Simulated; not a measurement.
**Rb₂TlCrF₆: densities and their changes**

Space group Fm-3m; spin-polarised. Net moment 3.0 μB in the 10-atom cell of the calculation; other magnetic orders weren't tried. The cell comes from a database of computed structures, not from a measurement.

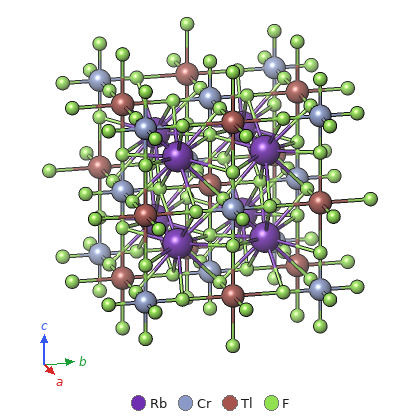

The conventional cell.

Input

```
crystal:
  lattice:
    - [0.0, 4.5876664584, 4.5876664584]
    - [4.5876664584, 0.0, 4.5876664584]
    - [4.5876664584, 4.5876664584, 0.0]
  atoms:
    - { symbol: Rb, position: [0.25, 0.25, 0.25] }
    - { symbol: Rb, position: [0.75, 0.75, 0.75] }
    - { symbol: Cr, position: [0.0, 0.0, 0.0], spin: 3.0 }
    - { symbol: Tl, position: [0.5, 0.5, 0.5] }
    - { symbol: F, position: [0.211544, 0.211544, 0.788456] }
    - { symbol: F, position: [0.211544, 0.788456, 0.788456] }
    - { symbol: F, position: [0.788456, 0.788456, 0.211544] }
    - { symbol: F, position: [0.211544, 0.788456, 0.211544] }
    - { symbol: F, position: [0.788456, 0.211544, 0.788456] }
    - { symbol: F, position: [0.788456, 0.211544, 0.211544] }
magnetization:
  spin_polarized: true
basis:
  ecutwfc: 500
  fft_grid_basis: typed
kpoints:
  mp_grid: { grid: [6, 6, 6] }
hamiltonian:
  xc: pbe
  pseudopotentials: { kind: paw }
scf:
  occupations: { method: gaussian, width: 0.05 }
output:
  forces: true
  stress: true
  eigenvalues: true
  bader: true
  write_density: true
  volumetric_format: npy
  populations: true
  elf: true
```

Command:

```sh
dft run input.yaml --threads 2 --pin off --max-ram 4096MiB --backend cpu --events-out ev --progress --plain --runs-dir out
```

The picture shows the conventional cell (a = 9.18 Å, b = 9.18 Å, c = 9.18 Å, α = 90.00°, β = 90.00°, γ = 90.00°).

The calculation used DFT PBE, scalar-relativistic, plane waves, PAW.

Core electrons are frozen (PAW), so the maps are meaningful between the atoms, not at the nuclei.

### 1. Bonding charge

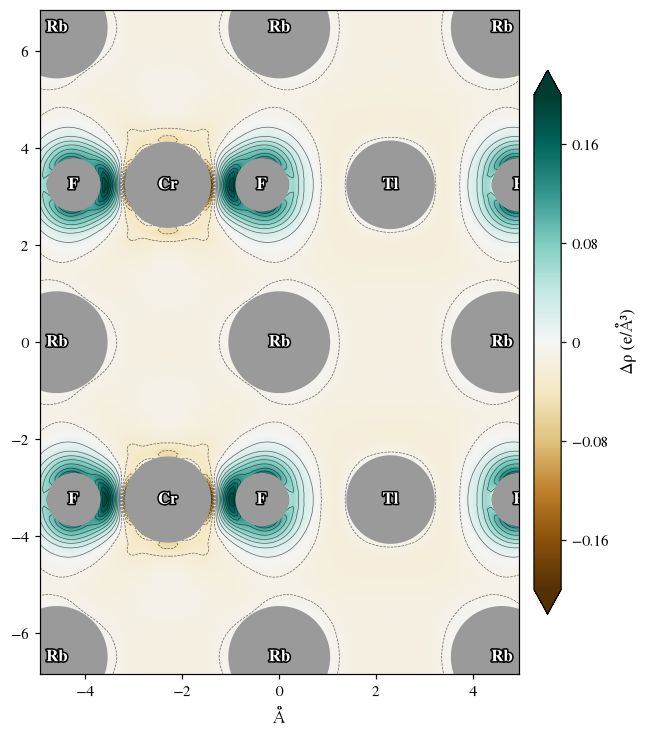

Bonding charge density, ρ(crystal) − Σ ρ(neutral atoms): a map on the (101) plane of the conventional cell, with grey discs over the atomic cores. Cores are masked to 1.0 Å (Rb), 0.9 Å (Cr), 0.9 Å (Tl) and 0.6 Å (F).

What does the deformation density say about the bonding?

Answer. Cr–F (1.94 Å): Δρ is −0.010 e/Å³ at the midpoint (close to a masked core, so read it with care).
- F–Rb (3.26 Å): Δρ is −0.010 e/Å³ at the midpoint, so little or no bond charge builds up halfway.
- Over the whole cell, outside the masked cores, the largest gain, 0.19 e/Å³, lies 0.7 Å from a fluorine nucleus and 1.3 Å from a chromium one, and the largest loss lies at the edge of the masked core of Cr.
- The rearranged charge, half the integral of |Δρ|, is about 0.22 e an atom.
- Bader charges: Rb +0.91, Cr +1.92, Tl +0.88 and F −0.77 e.

### 2. States by energy

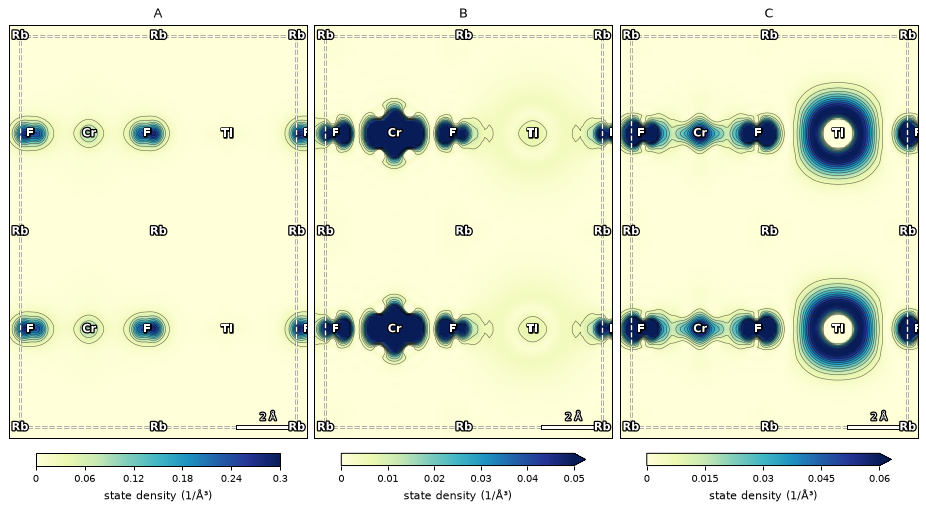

Rb₂TlCrF₆: densities of the states in three energy windows, on the (011) plane of the conventional cell.

Match the panels to the energy ranges (zero at the valence-band maximum): −5.8 to −4.5 eV, −2.5 to −1.7 eV and +2.2 to +2.8 eV.

Answer. Panel A: −5.8 to −4.5 eV, a separate group of bands, mainly F 2p (85 %) and Cr 3d (10 %).
Panel B: +2.2 to +2.8 eV, the bottom of the conduction band, mainly Cr 3d (65 %), F 2p (20 %) and Tl 6p (10 %).
Panel C: −2.5 to −1.7 eV, a separate group of bands, mainly Tl 6s (50 %) and F 2p (40 %).
The characters are Löwdin shares on a minimal set of atomic orbitals.

### 3. Taking out a sublattice

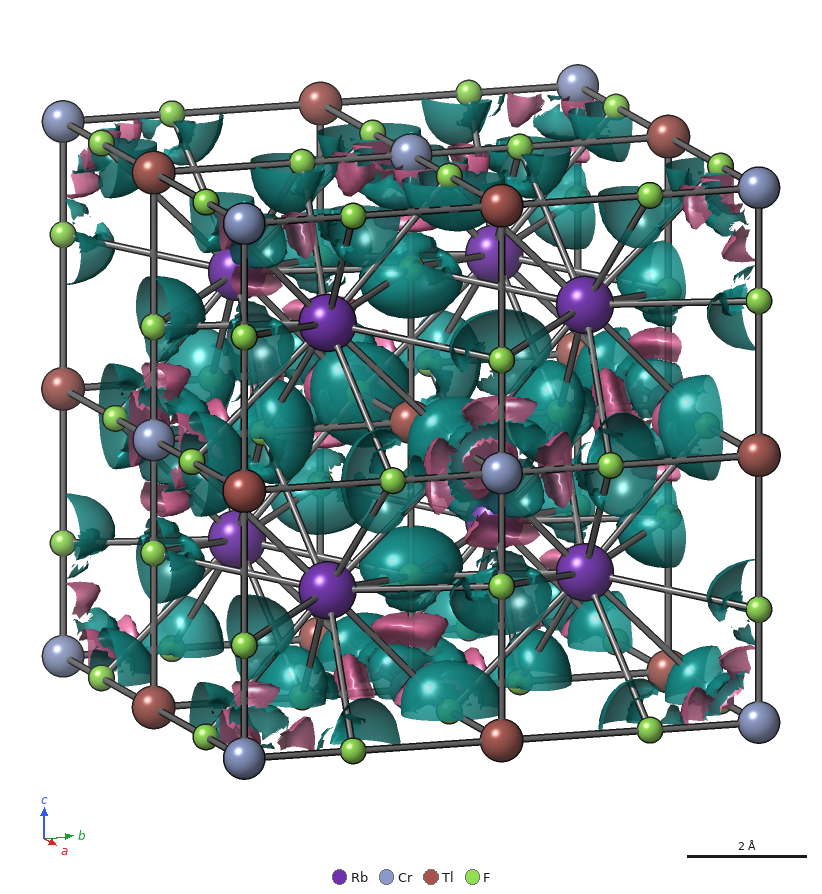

Density of the crystal less the densities of its Rb sublattice and of the rest (Cr, Tl and F), each computed alone with the atoms in place (the rest with spin, the Rb sublattice without): teal surfaces at +0.015 and pink ones at −0.015 e/Å³, in the conventional cell seen slightly off an axis (the regions close to the nuclei are left out). Cores are masked to 1.0 Å (Rb), 0.9 Å (Cr), 0.9 Å (Tl) and 0.6 Å (F).

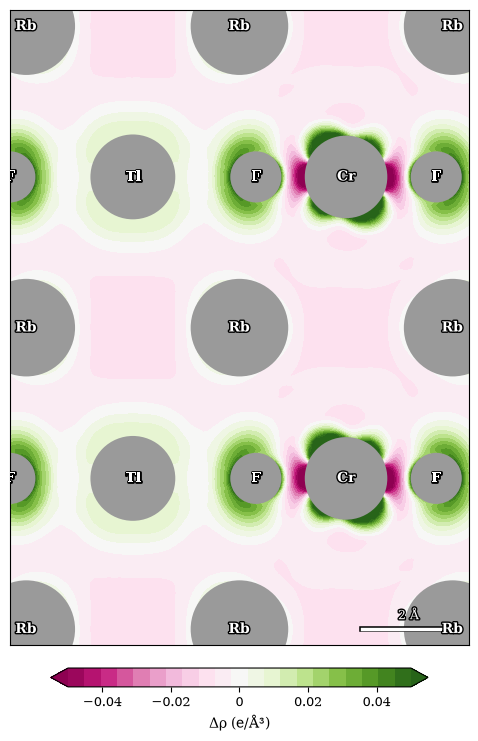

The same field as a map on the (011) plane of the conventional cell, with grey discs over the atomic cores.

Which way does charge flow, and where does it go?

Answer. Over the whole cell, outside the masked cores, the largest gain lies at the edge of the masked core of Cr, and the largest loss lies at the edge of the masked core of Cr. About 0.5 e is rearranged for each Rb atom. By Bader's partition Rb carries +0.91 e, so it gives electrons to the rest.

How much energy binds the Rb sublattice to the rest, with both frozen?

Answer. E(crystal) − E(Rb sublattice) − E(rest) is −4.8 eV for each Rb atom (negative: bound). The references are the frozen sublattices, not the elements, so this isn't a formation energy. A moment in a sublattice run without spin would make it less negative.

### 4. Doping

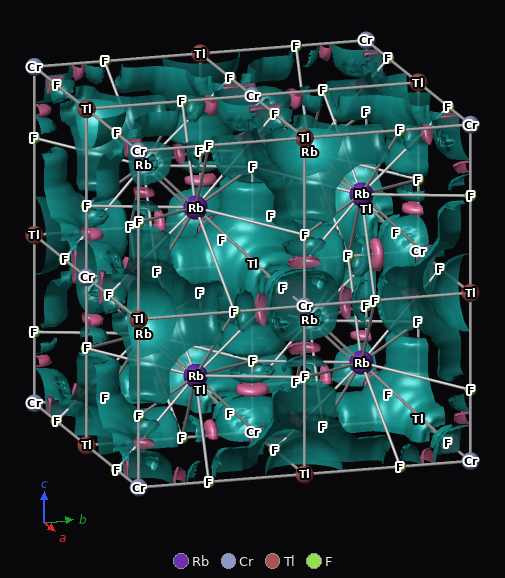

*Where the extra electron sits when 0.25 electron is added to the 10-atom cell of the calculation (uniform compensating background, atoms fixed); the change of density for each carrier, counted positive where the carrier is: teal surfaces at +0.008 and pink ones at −0.008 1/Å³, in the conventional cell seen slightly off an axis (the regions close to the nuclei are left out). Cores are masked to 1.0 Å (Rb), 0.9 Å (Cr), 0.9 Å (Tl) and 0.6 Å (F).*

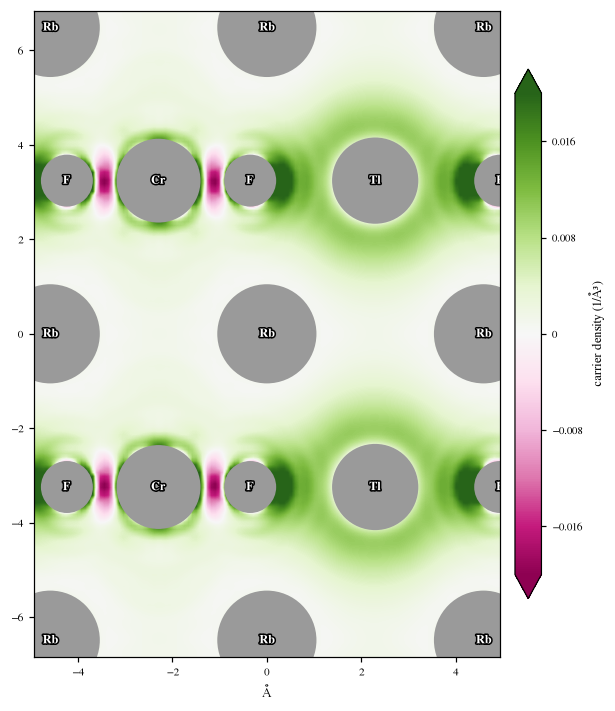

Second picture: a map on the (101) plane of the conventional cell, with grey discs over the atomic cores.

Where does the doped charge go?

Answer. Summed over atomic cells sized by the Bader volumes, the added electron divides as F about 50 %, Cr about 20 %, Tl about 20 % and Rb about 10 %; the most favoured element is Cr, which fills less than 10 % of the volume.
Over the whole cell, outside the cores, it is densest at the edge of the masked core of F.
The counter-flow of charge adds up to under 0.1 e for each carrier.
These are shares of the net change, screening included; the states that take the carrier can be more concentrated.
The cell's moment goes from 3.00 to 3.25 μB.

### 5. Putting it together

The electron favours Cr (20 % of it on under 10 % of the volume), in line with the bottom of the conduction band, which is mainly Cr 3d. A carrier enters the states at the band edge, and screening then spreads part of it over the cell.

Timing: 5 timed runs behind this (inputs of 2 to 10 atoms) took 9.3 s to 6.8 min of wall time each (median 1.9 min), on 2 threads of Intel Xeon at 2.5 GHz (Skylake/Cascade Lake). The hosts were shared, and the program was a development build.
